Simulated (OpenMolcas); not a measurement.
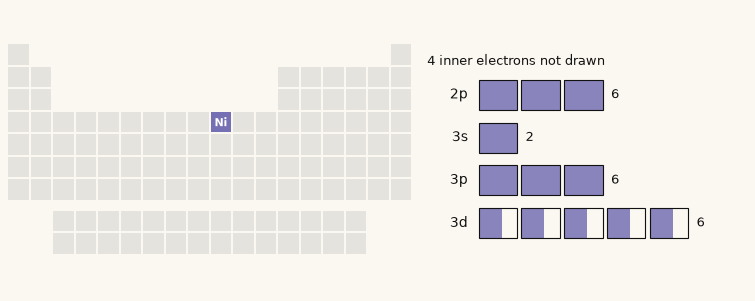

Left, the place of nickel in the periodic table; right, the outer shells of the leading configuration of the lowest level: a box for each of the 2l + 1 orbitals, shaded by the share of the shell that is filled, with the electron count at the right.

**Ni⁴⁺: multiconfigurational calculation (part 1 of 2)**

System: Ni⁴⁺, among 4 point charges of −2.5 e at 1.9 Å, tetrahedron (Td), whose field is part of the energies.
Method: state-averaged CASSCF, active space 6 electrons in the shell 3d, basis ANO-RCC-VDZP, DKH2 scalar Hamiltonian, spin-orbit coupling by RASSI with atomic mean-field integrals (OpenMolcas).

**Log (extracts)**
```
--- SEWARD ---
Basis set label: NI.ANO-RCC...5S4P2D1F.

      Electronic valence basis set:
      ------------------
      Associated Effective Charge  28.000000 au
      Associated Actual Charge     28.000000 au
      Nuclear Model: Point charge

      Shell  nPrim  nBasis  Cartesian Spherical Contaminant
         s      21       5        X
         p      15       4        X
         d      10       2                 X
         f       6       1                 X
                  Relativistic Douglas-Kroll-Hess integrals:
                    - DKH order of Hamiltonian: 2
                    - DKH order of Properties : 0
                  Atomic mean-field integrals
--- RASSCF ---
Wave function specifications:
      -----------------------------

      Number of closed shell electrons          18
      Number of electrons in active shells       6
      Max number of holes in RAS1 space          0
      Max nr of electrons in RAS3 space          0
      Number of inactive orbitals                9
      Number of active orbitals                  5
      Number of secondary orbitals              20
      Spin quantum number                      2.0
      State symmetry                             1
Orbital specifications:
      -----------------------

      Symmetry species                           1
                                                 a
      Frozen orbitals                            0
      Inactive orbitals                          9
      Active orbitals                            5
      RAS1 orbitals                              0
      RAS2 orbitals                              5
      RAS3 orbitals                              0
      Secondary orbitals                        20
      Deleted orbitals                           0
      Number of basis functions                 34
      Number of CSFs                             5
      Number of root(s) required                 5
      Iter CI   SX   CI       RASSCF       Energy    max ROT     max BLB   max BLB  Level Ln srch  Step   QN
          iter iter root      energy       change     param      element    value   shift minimum  type update
 Nr of preliminary CI iterations:   1
      Total energies have been shifted. Add                -1000.00 au
        1   1    7    0  -525.25485980    0.00E+00  -2.07E-01*  11  24 1  8.57E-01*  0.00   0.00    SX    NO
        2   1    7    0  -526.09810272   -8.43E-01* -3.87E-02    7  20 1  4.07E-01*  0.00   0.00    SX    NO
        3   1    6    0  -526.13437324   -3.63E-02* -3.35E-02    8  21 1 -1.01E-01*  0.00   0.00    SX    NO
        4   1    6    0  -526.14203909   -7.67E-03*  1.84E-02    9  22 1  7.71E-02*  0.00   0.00    SX    NO
        5   1    6    0  -526.14443685   -2.40E-03* -6.84E-03    9  22 1 -4.36E-02*  0.00   0.62    QN   YES
        6   1    5    0  -526.14584094   -1.40E-03* -3.30E-04    9  22 1 -1.33E-03*  0.00   1.04    QN   YES
        7   1    4    0  -526.14584333   -2.39E-06*  4.83E-06    9  22 1  6.05E-05   0.00   1.00    QN   YES
        8   1    3    0  -526.14584333   -1.73E-09  -1.39E-06    8  21 1  7.46E-06   0.00   1.15    QN   YES
      Convergence after  8 iterations
        9   1    3    0  -526.14584333   -3.68E-11  -1.39E-06    7  20 1 -3.61E-07   0.00   1.15    QN   YES
      Natural orbitals and occupation numbers for root  1
      sym 1:   1.000000   1.000000   2.000000   1.000000   1.000000
      Natural orbitals and occupation numbers for root  2
      sym 1:   1.000000   1.000000   1.000000   1.000000   2.000000
      Natural orbitals and occupation numbers for root  3
      sym 1:   1.000000   2.000000   1.000000   1.000000   1.000000
::    RASSCF root number  1 Total energy:  -1526.14981738
::    RASSCF root number  2 Total energy:  -1526.14981738
::    RASSCF root number  3 Total energy:  -1526.14319396
::    RASSCF root number  4 Total energy:  -1526.14319396
::    RASSCF root number  5 Total energy:  -1526.14319396
--- RASSCF ---
Wave function specifications:
      -----------------------------

      Number of closed shell electrons          18
      Number of electrons in active shells       6
      Max number of holes in RAS1 space          0
      Max nr of electrons in RAS3 space          0
      Number of inactive orbitals                9
      Number of active orbitals                  5
      Number of secondary orbitals              20
      Spin quantum number                      1.0
      State symmetry                             1
Orbital specifications:
      -----------------------

      Symmetry species                           1
                                                 a
      Frozen orbitals                            0
      Inactive orbitals                          9
      Active orbitals                            5
      RAS1 orbitals                              0
      RAS2 orbitals                              5
      RAS3 orbitals                              0
      Secondary orbitals                        20
      Deleted orbitals                           0
      Number of basis functions                 34
      Number of CSFs                            45
      Number of root(s) required                45
      Iter CI   SX   CI       RASSCF       Energy    max ROT     max BLB   max BLB  Level Ln srch  Step   QN
          iter iter root      energy       change     param      element    value   shift minimum  type update
 Nr of preliminary CI iterations:   1
      Total energies have been shifted. Add                -1000.00 au
        1   1    5    0  -525.94259420    0.00E+00  -8.98E-03   10  23 1 -2.38E-02*  0.00   0.00    SX    NO
        2   1    6    0  -525.94323397   -6.40E-04* -3.69E-03    9  20 1 -1.92E-02*  0.00   0.00    SX    NO
        3   1    6    0  -525.94335586   -1.22E-04* -2.45E-03    9  20 1  9.31E-03*  0.00   0.00    SX    NO
        4   1    5    0  -525.94339833   -4.25E-05* -1.46E-03    9  20 1 -5.94E-03*  0.00   0.00    SX    NO
        5   1    5    0  -525.94341399   -1.57E-05* -5.51E-04    9  20 1  3.56E-03*  0.00   0.62    QN   YES
        6   1    3    0  -525.94342306   -9.06E-06*  1.19E-06    9  20 1  5.19E-06   0.00   1.00    QN   YES
        7   1    2    0  -525.94342306   -3.68E-11   2.81E-08    9  20 1 -2.32E-07   0.00   1.01    QN   YES
      Convergence after  7 iterations
        8   1    2    0  -525.94342306    1.14E-12   2.81E-08    9  20 1 -2.76E-08   0.00   1.01    QN   YES
      Natural orbitals and occupation numbers for root  1
      sym 1:   0.721852   1.015699   1.606498   1.639556   1.016395
      Natural orbitals and occupation numbers for root  2
      sym 1:   1.016595   1.015681   1.600825   1.645204   0.721695
      Natural orbitals and occupation numbers for root  3
      sym 1:   0.721884   1.015778   1.638135   1.607925   1.016279
::    RASSCF root number  1 Total energy:  -1526.01798963
::    RASSCF root number  2 Total energy:  -1526.01798963
::    RASSCF root number  3 Total energy:  -1526.01798963
::    RASSCF root number  4 Total energy:  -1526.01637478
::    RASSCF root number  5 Total energy:  -1526.01637478
::    RASSCF root number  6 Total energy:  -1526.01262445
::    RASSCF root number  7 Total energy:  -1526.01262445
::    RASSCF root number  8 Total energy:  -1526.01262445
::    RASSCF root number  9 Total energy:  -1526.01131756
::    RASSCF root number 10 Total energy:  -1526.01131756
::    RASSCF root number 11 Total energy:  -1526.01131756
::    RASSCF root number 12 Total energy:  -1525.99998804
::    RASSCF root number 13 Total energy:  -1525.99998804
::    RASSCF root number 14 Total energy:  -1525.99998804
::    RASSCF root number 15 Total energy:  -1525.99622299
::    RASSCF root number 16 Total energy:  -1525.99428126
::    RASSCF root number 17 Total energy:  -1525.99428126
::    RASSCF root number 18 Total energy:  -1525.99428126
::    RASSCF root number 19 Total energy:  -1525.99049004
::    RASSCF root number 20 Total energy:  -1525.99049004
::    RASSCF root number 21 Total energy:  -1525.99049004
::    RASSCF root number 22 Total energy:  -1525.98257162
::    RASSCF root number 23 Total energy:  -1525.98020260
::    RASSCF root number 24 Total energy:  -1525.98020260
::    RASSCF root number 25 Total energy:  -1525.98020260
::    RASSCF root number 26 Total energy:  -1525.97967696
::    RASSCF root number 27 Total energy:  -1525.97967696
::    RASSCF root number 28 Total energy:  -1525.97578007
::    RASSCF root number 29 Total energy:  -1525.97578007
::    RASSCF root number 30 Total energy:  -1525.97578007
--- RASSCF ---
Wave function specifications:
      -----------------------------

      Number of closed shell electrons          18
      Number of electrons in active shells       6
      Max number of holes in RAS1 space          0
      Max nr of electrons in RAS3 space          0
      Number of inactive orbitals                9
      Number of active orbitals                  5
      Number of secondary orbitals              20
      Spin quantum number                      0.0
      State symmetry                             1
Orbital specifications:
      -----------------------

      Symmetry species                           1
                                                 a
      Frozen orbitals                            0
      Inactive orbitals                          9
      Active orbitals                            5
      RAS1 orbitals                              0
      RAS2 orbitals                              5
      RAS3 orbitals                              0
      Secondary orbitals                        20
      Deleted orbitals                           0
      Number of basis functions                 34
      Number of CSFs                            50
      Number of root(s) required                50
      Iter CI   SX   CI       RASSCF       Energy    max ROT     max BLB   max BLB  Level Ln srch  Step   QN
          iter iter root      energy       change     param      element    value   shift minimum  type update
 Nr of preliminary CI iterations:   1
      Total energies have been shifted. Add                -1000.00 au
        1   1    5    0  -525.84262753    0.00E+00  -4.48E-03   10  23 1 -1.20E-02*  0.00   0.00    SX    NO
        2   1    6    0  -525.84278748   -1.60E-04* -1.84E-03    9  20 1 -9.62E-03*  0.00   0.00    SX    NO
        3   1    5    0  -525.84281794   -3.05E-05* -1.23E-03    9  20 1  4.65E-03*  0.00   0.00    SX    NO
        4   1    5    0  -525.84282866   -1.07E-05* -7.33E-04    9  20 1 -2.98E-03*  0.00   0.00    SX    NO
        5   1    5    0  -525.84283261   -3.95E-06* -2.78E-04    9  20 1  1.79E-03*  0.00   0.62    QN   YES
        6   1    3    0  -525.84283492   -2.31E-06*  3.89E-07   10  23 1 -1.49E-06   0.00   1.00    QN   YES
        7   1    2    0  -525.84283492   -4.55E-13  -1.99E-08    9  20 1 -1.71E-07   0.00   0.38    QN   YES
      Convergence after  7 iterations
        8   1    2    0  -525.84283492   -2.50E-12  -1.99E-08    9  20 1 -1.68E-08   0.00   0.38    QN   YES
      Natural orbitals and occupation numbers for root  1
      sym 1:   1.033352   0.697504   1.721795   1.547873   0.999477
      Natural orbitals and occupation numbers for root  2
      sym 1:   0.786869   0.820745   1.547873   1.721795   1.122718
      Natural orbitals and occupation numbers for root  3
      sym 1:   1.772094   1.524074   0.708923   0.805878   1.189031
::    RASSCF root number  1 Total energy:  -1525.95261556
::    RASSCF root number  2 Total energy:  -1525.95261556
::    RASSCF root number  3 Total energy:  -1525.95212923
::    RASSCF root number  4 Total energy:  -1525.95212923
::    RASSCF root number  5 Total energy:  -1525.95212923
::    RASSCF root number  6 Total energy:  -1525.95034024
::    RASSCF root number  7 Total energy:  -1525.94639919
::    RASSCF root number  8 Total energy:  -1525.94639919
::    RASSCF root number  9 Total energy:  -1525.94639919
::    RASSCF root number 10 Total energy:  -1525.94619531
::    RASSCF root number 11 Total energy:  -1525.94619531
::    RASSCF root number 12 Total energy:  -1525.94619531
::    RASSCF root number 13 Total energy:  -1525.94616825
::    RASSCF root number 14 Total energy:  -1525.94080208
::    RASSCF root number 15 Total energy:  -1525.94080208
::    RASSCF root number 16 Total energy:  -1525.94080208
::    RASSCF root number 17 Total energy:  -1525.93604265
::    RASSCF root number 18 Total energy:  -1525.93604265
::    RASSCF root number 19 Total energy:  -1525.93307753
::    RASSCF root number 20 Total energy:  -1525.93307753
::    RASSCF root number 21 Total energy:  -1525.93307753
::    RASSCF root number 22 Total energy:  -1525.93051998
::    RASSCF root number 23 Total energy:  -1525.90172347
::    RASSCF root number 24 Total energy:  -1525.88931643
::    RASSCF root number 25 Total energy:  -1525.88931643
::    RASSCF root number 26 Total energy:  -1525.88301075
::    RASSCF root number 27 Total energy:  -1525.88301075
::    RASSCF root number 28 Total energy:  -1525.88301075
::    RASSCF root number 29 Total energy:  -1525.84502094
::    RASSCF root number 30 Total energy:  -1525.84502094
--- RASSI ---
SPIN-FREE ENERGIES:
  (Shifted by EMIN (a.u.) =      -1526.1498173836)

 SF State       Relative EMIN(au)   Rel lowest level(eV)    D:o, cm**(-1)      L_eff

     1             0.0000000000        0.0000000000              0.0000         2.0
     2             0.0000000000        0.0000000000              0.0000         2.0
     3             0.0066234207        0.1802324598           1453.6728         2.0
     4             0.0066234207        0.1802324598           1453.6728         2.0
     5             0.0066234207        0.1802324598           1453.6728         2.0
     6             0.1318277534        3.5872159153          28932.8476         4.9
     7             0.1318277534        3.5872159153          28932.8476         4.9
     8             0.1318277534        3.5872159153          28932.8476         4.9
     9             0.1334426086        3.6311583653          29287.2673         5.0
    10             0.1334426086        3.6311583653          29287.2673         5.0
    11             0.1371929310        3.7332098351          30110.3680         5.0
    12             0.1371929310        3.7332098351          30110.3680         5.0
    13             0.1371929310        3.7332098351          30110.3680         5.0
    14             0.1384998284        3.7687723254          30397.1988         4.9
    15             0.1384998284        3.7687723254          30397.1988         4.9
    16             0.1384998284        3.7687723254          30397.1988         4.9
    17             0.1498293472        4.0770642373          32883.7407         1.9
    18             0.1498293472        4.0770642373          32883.7407         1.9
    19             0.1498293472        4.0770642373          32883.7407         1.9
    20             0.1535943970        4.1795164618          33710.0737         3.0
    21             0.1555361221        4.2323534925          34136.2331         3.1
    22             0.1555361221        4.2323534925          34136.2331         3.1
    23             0.1555361221        4.2323534925          34136.2331         3.1
    24             0.1593273447        4.3355179167          34968.3102         2.9
    25             0.1593273447        4.3355179167          34968.3102         2.9
    26             0.1593273447        4.3355179167          34968.3102         2.9
    27             0.1672457620        4.5509890279          36706.2020         4.0
    28             0.1696147805        4.6154533044          37226.1414         3.9
    29             0.1696147805        4.6154533044          37226.1414         3.9
    30             0.1696147805        4.6154533044          37226.1414         3.9
    31             0.1701404265        4.6297568618          37341.5074         4.0
    32             0.1701404265        4.6297568618          37341.5074         4.0
    33             0.1740373114        4.7357965022          38196.7748         4.0
    34             0.1740373114        4.7357965022          38196.7748         4.0
    35             0.1740373114        4.7357965022          38196.7748         4.0
    51             0.1972018194        5.3661348751          43280.7966         5.9
    52             0.1972018194        5.3661348751          43280.7966         5.9
    53             0.1976881558        5.3793687638          43387.5351         5.9
    54             0.1976881558        5.3793687638          43387.5351         5.9
    55             0.1976881558        5.3793687638          43387.5351         5.9
Eigenvalues of complex Hamiltonian:
   -----------------------------------
  (Shifted by EMIN (a.u.) =      -1526.1498173836)

 SO State       Relative EMIN(au)   Rel lowest level(eV)    D:o, cm**(-1)     J-value

     1            -0.0025839132        0.0000000000              0.0000         3.1
     2            -0.0022900071        0.0079975922             64.5049         1.6
     3            -0.0022900071        0.0079975922             64.5049         3.5
     4            -0.0022900071        0.0079975922             64.5049         3.5
     5            -0.0020034324        0.0157956869            127.4008         3.2
     6            -0.0020034324        0.0157956869            127.4008         2.7
     7            -0.0013336398        0.0340216737            274.4033         2.7
     8            -0.0013336398        0.0340216737            274.4033         3.0
     9            -0.0013336398        0.0340216737            274.4033         2.7
    10            -0.0002069186        0.0646813181            521.6900         2.4
    11             0.0040634422        0.1808837566           1458.9259         2.8
    12             0.0040634422        0.1808837566           1458.9259         2.6
    13             0.0040634422        0.1808837566           1458.9259         2.6
    14             0.0059287692        0.2316418893           1868.3178         2.1
    15             0.0059287692        0.2316418893           1868.3178         2.9
    16             0.0059287692        0.2316418893           1868.3178         2.1
    17             0.0069146447        0.2584689276           2084.6925         1.6
    18             0.0069146447        0.2584689276           2084.6925         2.1
    19             0.0085884966        0.3040167578           2452.0605         1.3
    20             0.0085884966        0.3040167578           2452.0605         1.9
    21             0.0085884966        0.3040167578           2452.0605         1.9
    22             0.0095192108        0.3293427825           2656.3287         1.2
    23             0.0095192108        0.3293427825           2656.3287         1.1
    24             0.0095192108        0.3293427825           2656.3287         1.1
    25             0.0102329369        0.3487642585           2812.9735         0.6
    26             0.1296792153        3.5990630760          29028.4014         4.8
    27             0.1301920667        3.6130184730          29140.9592         4.7
    28             0.1301920667        3.6130184730          29140.9592         4.7
    29             0.1301920667        3.6130184730          29140.9592         4.5
    30             0.1308582301        3.6311457026          29287.1652         4.1
    31             0.1308582301        3.6311457026          29287.1652         4.1
    32             0.1308582301        3.6311457026          29287.1652         5.2
    33             0.1318996031        3.6594829068          29515.7202         3.2
    34             0.1318996031        3.6594829068          29515.7202         4.4
    35             0.1329328937        3.6876001757          29742.5012         4.3
    36             0.1329328937        3.6876001757          29742.5012         4.3
    37             0.1329328937        3.6876001757          29742.5012         3.4
    38             0.1332836172        3.6971438475          29819.4761         3.8
    39             0.1332836172        3.6971438475          29819.4761         3.2
    40             0.1332836172        3.6971438475          29819.4761         3.2
    41             0.1349066180        3.7413079500          30175.6837         4.8
```

(Continued in part 2.) Outcome of the run: converged.

Timing: the OpenMolcas run behind this needed 24 s of wall time on one thread of Arm Neoverse V1. The command was `OMP_NUM_THREADS=1 MOLCAS_MEM=1689 MOLCAS_PROJECT=a pymolcas a.inp > a.log`. The host was shared with other jobs, which can slow a run.
